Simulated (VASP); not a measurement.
# Lattice of Nb2AlC across functionals and dispersion corrections

How close do the usual functionals, with and without dispersion, come to the cell of Nb2AlC? The levels: LDA, PBEsol, r2SCAN, r2SCAN + rVV10, vdW-DF-cx, optB86b-vdW and r2SCAN + D4. The start is a computed cell from the Materials Project.

Main program and level: VASP 6.6.1; LDA; plane waves and PAW (Al, Nb_sv, C), in the first sound run; inputs show where later runs differ.

**What experiment says.**

For Nb2AlC, hexagonal MAX phase (MAX powder, 200 mesh, before etching), “Nickel-adsorbed two-dimensional Nb2C MXene for enhanced energy storage applications” (2022, pmc:8981252) gives, by powder XRD, Cu K-alpha: lattice constant c (c of the parent MAX phase from the (002) peak) 13.83 Å [c derived from the single (002) peak position, not a full refinement].

Report form: the programs' logs are mostly left out.

## Step 1: Starting point

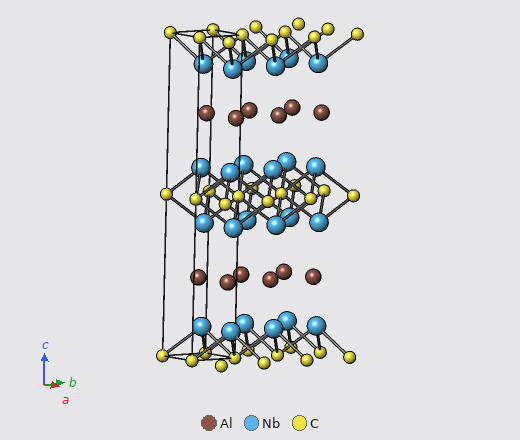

Start, viewed slightly off an axis; aluminium brown, niobium blue, carbon yellow. 2×3×1 cells are drawn. Bonds to atoms that aren't drawn are left out. Some periodic images of atoms are drawn too.

As a file:

```cif
data_structure
_symmetry_space_group_name_H-M 'P 1'
_symmetry_Int_Tables_number 1
_cell_length_a 3.1226
_cell_length_b 3.1226
_cell_length_c 13.9381
_cell_angle_alpha 90.000
_cell_angle_beta 90.000
_cell_angle_gamma 120.000
_cell_volume 117.69
loop_
_atom_site_label
_atom_site_type_symbol
_atom_site_fract_x
_atom_site_fract_y
_atom_site_fract_z
_atom_site_occupancy
Al1 Al 0.33333 0.66667 0.75000 1
Al2 Al 0.66667 0.33333 0.25000 1
Nb3 Nb 0.33333 0.66667 0.08975 1
Nb4 Nb 0.66667 0.33333 0.58975 1
Nb5 Nb 0.66667 0.33333 0.91025 1
Nb6 Nb 0.33333 0.66667 0.41025 1
C7 C 0.00000 0.00000 0.00000 1
C8 C 0.00000 0.00000 0.50000 1
```

## Step 2: Relaxation with LDA

The start need not lie at this functional's minimum. ISIF = 3 frees volume, shape and positions, and EDIFFG sets the threshold on forces and stress at which the search stops. LDA, the lowest rung, knows the local density alone.

Contents of INCAR:

```
SYSTEM = Nb2AlC
PREC = Accurate
ENCUT = 560
EDIFF = 1E-06
NELM = 100
ISMEAR = -1
SIGMA = 0.05
LREAL = .FALSE.
ALGO = Normal
GGA = CA
NBANDS = 41
LASPH = .TRUE.
LORBIT = 11
LWAVE = .FALSE.
LCHARG = .FALSE.
KPAR = 8
IBRION = 2
NSW = 60
ISIF = 3
EDIFFG = -0.01
```

Contents of POSCAR:

```
Nb2AlC
1.0
    3.1225695162      0.0000000000      0.0000000000
   -1.5612847581      2.7042245261      0.0000000000
    0.0000000000      0.0000000000     13.9380655300
Al Nb C
2 4 2
Direct
    0.3333333300      0.6666666700      0.7500000000
    0.6666666700      0.3333333300      0.2500000000
    0.3333333300      0.6666666700      0.0897486000
    0.6666666700      0.3333333300      0.5897486000
    0.6666666700      0.3333333300      0.9102514000
    0.3333333300      0.6666666700      0.4102514000
    0.0000000000      0.0000000000      0.0000000000
    0.0000000000      0.0000000000      0.5000000000
```

Contents of KPOINTS:

```
Automatic mesh
0
Gamma
10 10 2
0 0 0
```

PAW data sets: Al, Nb_sv and C (PBE family, release 64).

Started as:

```sh
mpirun -np 8 vasp_std
```

Run time: 70 s. Hardware: 8 MPI ranks of Intel Xeon 6975P-C (Granite Rapids), shared host; peak memory 2.6 GiB; 7.5 min of CPU time.

The PAW data sets were made with PBE, though LDA sets exist; this is a small mismatch. The run keeps the 24 symmetry operations of its start, so it cannot find a distortion of lower symmetry.

Step by step:

```csv
step,energy less that of the first step (eV),largest force (eV/Å),pressure (GPa),volume (Å³)
1,0.0000,0.8331,-9.19,117.69
2,0.5933,2.0864,24.96,103.90
3,-0.1633,0.0785,-0.22,113.06
4,-0.1634,0.0550,0.04,112.93
5,-0.1634,0.0369,0.25,112.84
6,-0.1637,0.0306,-0.26,113.15
7,-0.1637,0.0327,-0.14,113.07
8,-0.1638,0.0242,0.06,113.04
9,-0.1638,0.0030,0.00,113.05
```

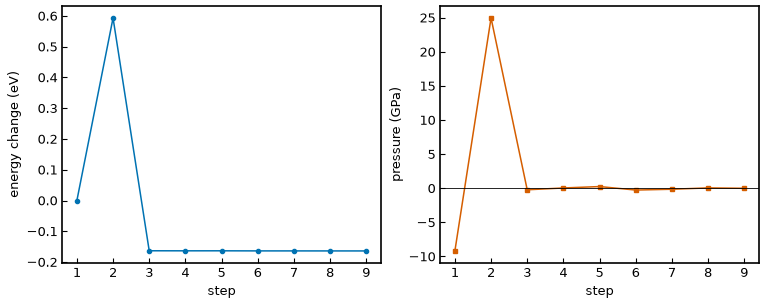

Energy and pressure along the relaxation.

```csv
"conventional cell, symmetrised",before,after,change
a (Å),3.123,3.081,-1.3 %
b (Å),3.123,3.081,-1.3 %
c (Å),13.938,13.753,-1.3 %
volume (Å³/atom),14.71,14.13,-3.9 %
```

The atoms that moved most (Å, as changes of fractional coordinates times the final cell):

```csv
atom,dx,dy,dz,length
Nb6,0.000,0.000,0.015,0.015
Nb3,0.000,0.000,-0.015,0.015
Nb4,0.000,0.000,-0.015,0.015
Nb5,0.000,0.000,0.015,0.015
```

The relaxed structure:

```xyz
8
Lattice="3.0809 0.0000 0.0000 -1.5405 2.6681 0.0000 0.0000 0.0000 13.7529" Properties=species:S:1:pos:R:3 pbc="T T T"
Al    0.0000    1.7788   10.3146
Al    1.5405    0.8894    3.4382
Nb    0.0000    1.7788    1.2195
Nb    1.5405    0.8894    8.0959
Nb    1.5405    0.8894   12.5334
Nb    0.0000    1.7788    5.6570
C     0.0000    0.0000    0.0000
C     0.0000    0.0000    6.8764
```

Numbers from this step:

| Item | Value |
| --- | --- |
| electrons | 66 |
| bands | 41 |
| irreducible k points | 28 |
| symmetry operations | 24 |
| free energy (TOTEN) | -78.5188 eV |
| energy at zero smearing | -78.5108 eV |
| Fermi energy | 10.50 eV |
| pressure | -0.004546 GPa |
| metallic | yes |
| SCF cycles over all ionic steps | 73 |

It ends with a largest force of 0.003 eV/Å and a pressure of 0.00 GPa. The conventional cell has a = 3.081 and c = 13.753 Å.

## Step 3: Relaxation with PBEsol

This step: PBEsol; plane waves and PAW (Al, Nb_sv, C) (VASP 6.6.1).

PBEsol restores the gradient expansion of exchange and is tuned for the cells of solids.

INCAR, as its differences from that of step 2:

```diff
@@ -9,3 +9,3 @@
 ALGO = Normal
-GGA = CA
+GGA = PS
 NBANDS = 41
```

POSCAR is that of step 2.

KPOINTS is that of step 2.

Started as:

```sh
mpirun -np 8 vasp_std
```

It took 91 s on 8 MPI ranks; peak memory 2.9 GiB; 9.7 min of CPU time.

The PAW data sets were made with PBE, which is usual practice but a small mismatch for other functionals.

Relaxation path:

```csv
step,energy less that of the first step (eV),largest force (eV/Å),pressure (GPa),volume (Å³)
1,0.0000,0.7470,-6.31,117.69
2,0.2723,1.3629,16.03,108.10
3,-0.0858,0.1464,0.15,114.40
4,-0.0859,0.1330,0.29,114.34
5,-0.0858,0.1193,0.43,114.27
6,-0.0882,0.0033,0.21,114.59
7,-0.0883,0.0220,0.20,114.64
8,-0.0882,0.0283,0.17,114.65
9,-0.0881,0.0268,-0.38,114.91
10,-0.0883,0.0065,-0.05,114.75
```

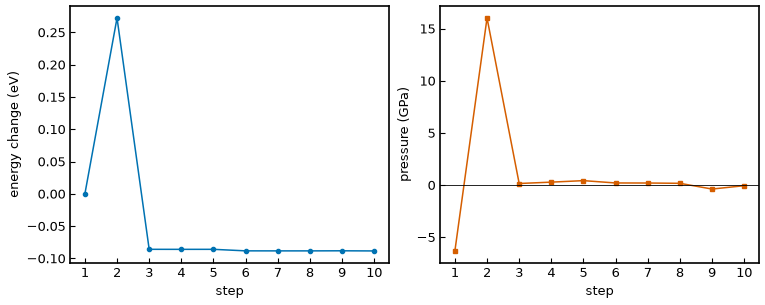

Energy and pressure along the relaxation.

```csv
"conventional cell, symmetrised",before,after,change
a (Å),3.123,3.094,-0.9 %
b (Å),3.123,3.094,-0.9 %
c (Å),13.938,13.841,-0.7 %
volume (Å³/atom),14.71,14.34,-2.5 %
```

The atoms that moved most (Å, as changes of fractional coordinates times the final cell):

```csv
atom,dx,dy,dz,length
Nb6,0.000,0.000,0.019,0.019
Nb3,0.000,0.000,-0.019,0.019
Nb4,0.000,0.000,-0.019,0.019
Nb5,0.000,0.000,0.019,0.019
```

The relaxed structure:

```xyz
8
Lattice="3.0940 0.0000 0.0000 -1.5470 2.6795 0.0000 0.0000 0.0000 13.8412" Properties=species:S:1:pos:R:3 pbc="T T T"
Al    0.0000    1.7863   10.3809
Al    1.5470    0.8932    3.4603
Nb    0.0000    1.7863    1.2237
Nb    1.5470    0.8932    8.1443
Nb    1.5470    0.8932   12.6176
Nb    0.0000    1.7863    5.6970
C     0.0000    0.0000    0.0000
C     0.0000    0.0000    6.9206
```

This step gave:

| Item | Value |
| --- | --- |
| free energy (TOTEN) | -76.0052 eV |
| energy at zero smearing | -75.9970 eV |
| Fermi energy | 10.45 eV |
| pressure | -0.05405 GPa |
| SCF cycles over all ionic steps | 80 |

It ends at 14.34 Å³/atom, -2.5 % from the start, with -0.05 GPa left. The conventional cell has a = 3.094 and c = 13.841 Å.

## Step 4: Relaxation with r2SCAN

This step: r2SCAN; plane waves and PAW (Al, Nb_sv, C) (VASP 6.6.1).

r2SCAN adds the kinetic-energy density, costs more than a GGA and is run with LASPH.

INCAR, as its differences from that of step 3:

```diff
@@ -9,5 +9,5 @@
 ALGO = Normal
-GGA = PS
+METAGGA = R2SCAN
+LASPH = .TRUE.
 NBANDS = 41
-LASPH = .TRUE.
 LORBIT = 11
```

POSCAR is that of step 3.

KPOINTS is that of step 3.

Started as:

```sh
mpirun -np 8 vasp_std
```

Wall time 3.4 min (8 MPI ranks); peak memory 3 GiB; 22 min of CPU time.

Step by step:

```csv
step,energy less that of the first step (eV),largest force (eV/Å),pressure (GPa),volume (Å³)
1,0.0000,0.4090,-2.68,117.69
2,0.0468,0.5271,6.44,113.55
3,-0.0183,0.1079,0.32,116.23
4,-0.0183,0.1016,0.37,116.20
5,-0.0204,0.0041,0.11,116.51
6,-0.0204,0.0141,0.07,116.57
7,-0.0204,0.0178,0.05,116.58
8,-0.0204,0.0099,-0.11,116.65
```

```csv
"conventional cell, symmetrised",before,after,change
a (Å),3.123,3.109,-0.4 %
b (Å),3.123,3.109,-0.4 %
c (Å),13.938,13.938,+0.0 %
volume (Å³/atom),14.71,14.58,-0.9 %
```

The atoms that moved most (Å, as changes of fractional coordinates times the final cell):

```csv
atom,dx,dy,dz,length
Nb3,0.000,0.000,-0.013,0.013
Nb4,0.000,0.000,-0.013,0.013
Nb5,0.000,0.000,0.013,0.013
Nb6,0.000,0.000,0.013,0.013
```

The relaxed structure:

```
Al Nb C
1.0
     3.10873    0.00000    0.00000
    -1.55436    2.69224    0.00000
     0.00000    0.00000   13.93808
Al Nb C
2 4 2
Direct
  0.33333 0.66667 0.75000
  0.66667 0.33333 0.25000
  0.33333 0.66667 0.08885
  0.66667 0.33333 0.58885
  0.66667 0.33333 0.91115
  0.33333 0.66667 0.41115
  0.00000 0.00000 0.00000
  0.00000 0.00000 0.50000
```

It ends at 14.58 Å³/atom, -0.9 % from the start, with -0.11 GPa left. The conventional cell has a = 3.109 and c = 13.938 Å.

## Step 5: Relaxation with r2SCAN + rVV10

This step: r2SCAN with rVV10; plane waves and PAW (Al, Nb_sv, C) (VASP 6.6.1).

LUSE_VDW switches on a nonlocal correlation term for dispersion.

INCAR, as its differences from that of step 4:

```diff
@@ -10,2 +10,6 @@
 METAGGA = R2SCAN
+LUSE_VDW = .TRUE.
+IVDW_NL = 2
+BPARAM = 11.95
+CPARAM = 0.0093
 LASPH = .TRUE.
```

POSCAR is that of step 4.

KPOINTS is that of step 4.

Started as:

```sh
mpirun -np 8 vasp_std
```

Wall time 9 min (8 MPI ranks); peak memory 4.8 GiB; 65 min of CPU time.

The steps of the relaxation:

```csv
step,energy less that of the first step (eV),largest force (eV/Å),pressure (GPa),volume (Å³)
1,0.0000,0.4046,-3.55,117.69
2,0.0809,0.6809,8.38,112.22
3,-0.0267,0.0751,0.15,115.83
4,-0.0267,0.0681,0.22,115.79
5,-0.0280,0.0068,0.09,115.96
6,-0.0281,0.0116,0.06,116.02
7,-0.0281,0.0111,-0.10,116.10
8,-0.0281,0.0044,-0.01,116.04
```

```csv
"conventional cell, symmetrised",before,after,change
a (Å),3.123,3.103,-0.6 %
b (Å),3.123,3.103,-0.6 %
c (Å),13.938,13.916,-0.2 %
volume (Å³/atom),14.71,14.51,-1.4 %
```

The atoms that moved most (Å, as changes of fractional coordinates times the final cell):

```csv
atom,dx,dy,dz,length
Nb6,0.000,0.000,0.011,0.011
Nb3,0.000,0.000,-0.011,0.011
Nb4,0.000,0.000,-0.011,0.011
Nb5,0.000,0.000,0.011,0.011
```

Final coordinates:

```cif
data_structure
_symmetry_space_group_name_H-M 'P 1'
_symmetry_Int_Tables_number 1
_cell_length_a 3.1030
_cell_length_b 3.1030
_cell_length_c 13.9165
_cell_angle_alpha 90.000
_cell_angle_beta 90.000
_cell_angle_gamma 120.000
_cell_volume 116.04
loop_
_atom_site_label
_atom_site_type_symbol
_atom_site_fract_x
_atom_site_fract_y
_atom_site_fract_z
_atom_site_occupancy
Al1 Al 0.33333 0.66667 0.75000 1
Al2 Al 0.66667 0.33333 0.25000 1
Nb3 Nb 0.33333 0.66667 0.08898 1
Nb4 Nb 0.66667 0.33333 0.58898 1
Nb5 Nb 0.66667 0.33333 0.91102 1
Nb6 Nb 0.33333 0.66667 0.41102 1
C7 C 0.00000 0.00000 0.00000 1
C8 C 0.00000 0.00000 0.50000 1
```

It ends at 14.51 Å³/atom, -1.4 % from the start, with -0.01 GPa left. The conventional cell has a = 3.103 and c = 13.916 Å. Against plain r2SCAN, the dispersion term moves a by -0.2 % and c by -0.2 %.

## Step 6: Relaxation with vdW-DF-cx

This step: vdW-DF-cx; plane waves and PAW (Al, Nb_sv, C) (VASP 6.6.1).

vdW-DF-cx takes its exchange from the same plasmon model as its correlation.

INCAR, as its differences from that of step 5:

```diff
@@ -9,7 +9,5 @@
 ALGO = Normal
-METAGGA = R2SCAN
+GGA = CX
+AGGAC = 0
 LUSE_VDW = .TRUE.
-IVDW_NL = 2
-BPARAM = 11.95
-CPARAM = 0.0093
 LASPH = .TRUE.
```

POSCAR is that of step 5.

KPOINTS is that of step 5.

Started as:

```sh
mpirun -np 8 vasp_std
```

It took 6.2 min on 8 MPI ranks; peak memory 5.4 GiB.

It ends at 14.44 Å³/atom, -1.9 % from the start, with -0.08 GPa left. The conventional cell has a = 3.100 and c = 13.879 Å.

## Step 7: Relaxation with optB86b-vdW

This step: optB86b-vdW; plane waves and PAW (Al, Nb_sv, C) (VASP 6.6.1).

optB86b-vdW pairs nonlocal correlation with a less repulsive exchange of B86b form.

INCAR, as its differences from that of step 6:

```diff
@@ -9,5 +9,7 @@
 ALGO = Normal
-GGA = CX
+GGA = MK
 AGGAC = 0
 LUSE_VDW = .TRUE.
+PARAM1 = 0.1234
+PARAM2 = 1
 LASPH = .TRUE.
```

POSCAR is that of step 6.

KPOINTS is that of step 6.

Started as:

```sh
mpirun -np 8 vasp_std
```

It took 5.8 min on 8 MPI ranks; peak memory 5.4 GiB.

It ends at 14.54 Å³/atom, -1.1 % from the start, with -0.08 GPa left. The conventional cell has a = 3.110 and c = 13.890 Å.

## Step 8: Relaxation with r2SCAN + D4

This step: r2SCAN with D4; plane waves and PAW (Al, Nb_sv, C) (VASP 6.6.1).

A dispersion term adds the long-range attraction that semilocal functionals lack. D4 lets the coefficients depend on atomic charges too.

INCAR, as its differences from that of step 7:

```diff
@@ -9,7 +9,8 @@
 ALGO = Normal
-GGA = MK
-AGGAC = 0
-LUSE_VDW = .TRUE.
-PARAM1 = 0.1234
-PARAM2 = 1
+METAGGA = R2SCAN
+IVDW = 13
+VDW_S6 = 1
+VDW_S8 = 0.6018749
+VDW_A1 = 0.51559235
+VDW_A2 = 5.77342911
 LASPH = .TRUE.
```

POSCAR is that of step 7.

KPOINTS is that of step 7.

Started as:

```sh
mpirun -np 8 vasp_std
```

Elapsed: 2.8 min, on 8 MPI ranks; peak memory 3 GiB; 23 min of CPU time.

Dispersion corrections of this kind ignore metallic screening and tend to overbind metals.

It ends at 14.48 Å³/atom, -1.6 % from the start, with 0.06 GPa left. The conventional cell has a = 3.102 and c = 13.900 Å. Against plain r2SCAN, the dispersion term moves a by -0.2 % and c by -0.3 %.

## Step 9: The cells as a table

This step: relaxed cells at several levels; plane waves and PAW (VASP 6.6.1).

This step runs nothing: it gathers the runs above.

Lengths are those of the conventional cell; cost is the wall time of each run, as given at its step, times its ranks, without the set-up around it. Results by level, by row:

```csv
level,volume (Å³/atom),change from the start (%),a (Å),c (Å),cost (core minutes)
LDA,14.13,-3.9,3.081,13.75,9.33
PBEsol,14.34,-2.5,3.094,13.84,12.1
r2SCAN,14.58,-0.9,3.109,13.94,27.5
r2SCAN + rVV10,14.51,-1.4,3.103,13.92,71.7
vdW-DF-cx,14.44,-1.9,3.1,13.88,49.5
optB86b-vdW,14.54,-1.1,3.11,13.89,46.3
r2SCAN + D4,14.48,-1.6,3.102,13.9,22.7
```

## Step 10: Summary of results

```yaml
volume_lda: 14.13 Å³/atom
volume_pbesol: 14.34 Å³/atom
volume_r2scan: 14.58 Å³/atom
volume_r2scan_rvv10: 14.51 Å³/atom
volume_vdw_df_cx: 14.44 Å³/atom
volume_optb86b_vdw: 14.54 Å³/atom
volume_r2scan_d4: 14.48 Å³/atom
```

What this shows: For Nb2AlC the levels give volumes between 14.13 Å³/atom (LDA) and 14.58 Å³/atom (r2SCAN), a spread of 3.2 %, while the cost of the finished runs spans a factor of 7.7. Only c has a measured value here, so the levels are not ranked on the whole cell. The costs hold the number of ionic steps as well as the price of the functional. Adding rVV10 to r2SCAN changes the volume by -0.5 % (a by -0.2 % and c by -0.2 %). Adding D4 to r2SCAN changes the volume by -0.7 % (a by -0.2 % and c by -0.3 %). Pairwise corrections of the D and TS kind ignore the screening in a metal, so they may overbind here. Within 0.02 Å all end in space group P6_3/mmc; the runs can't lower the symmetry of the start. Each is a single relaxation on the plane waves of the start cell, so larger changes of volume carry a basis-set error that was not tested here.

Computed beside measured:

```
              quantity  measured              LDA           PBEsol           r2SCAN   r2SCAN + rVV10        vdW-DF-cx      optB86b-vdW      r2SCAN + D4
lattice constant c (Å)     13.83  13.753 (-0.6 %)  13.841 (+0.1 %)  13.938 (+0.8 %)  13.916 (+0.6 %)  13.879 (+0.4 %)  13.890 (+0.4 %)  13.900 (+0.5 %)
```

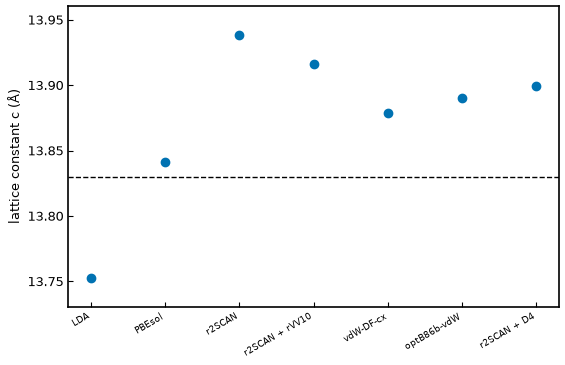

The lattice constant c by level; the dashed line is the measured value.

Measured values from pmc:8981252 (2022).

How well it matches: For the lattice constant c, of the levels listed nearest comes PBEsol (+0.1 %, good agreement) and farthest r2SCAN (+0.8 %, good agreement). The grades are ours: good and fair within 0.8 and 2 % for the lattice constant c. For lattice constants the calculation has a static lattice, without zero-point motion or thermal expansion.

[Lines on the potential files, build, host, timing and source positions are cut from VASP's logs without a mark.]

[Logs are printed without paths, hosts, clocks, repeated set-up lines and the standing remarks that a program may print on its own settings, such as how far it seeks lower states.]

[Hosts, paths, dates, database ids (printed as entryN), source tags and the programs' standing remarks are cut or masked in the printed files.]

[A measured line is paired with the nearest computed mode of its activity, which favours agreement.]

[In band tables of VASP the shares of atoms and orbitals are scaled to a sum of 1 inside the atoms' spheres.]
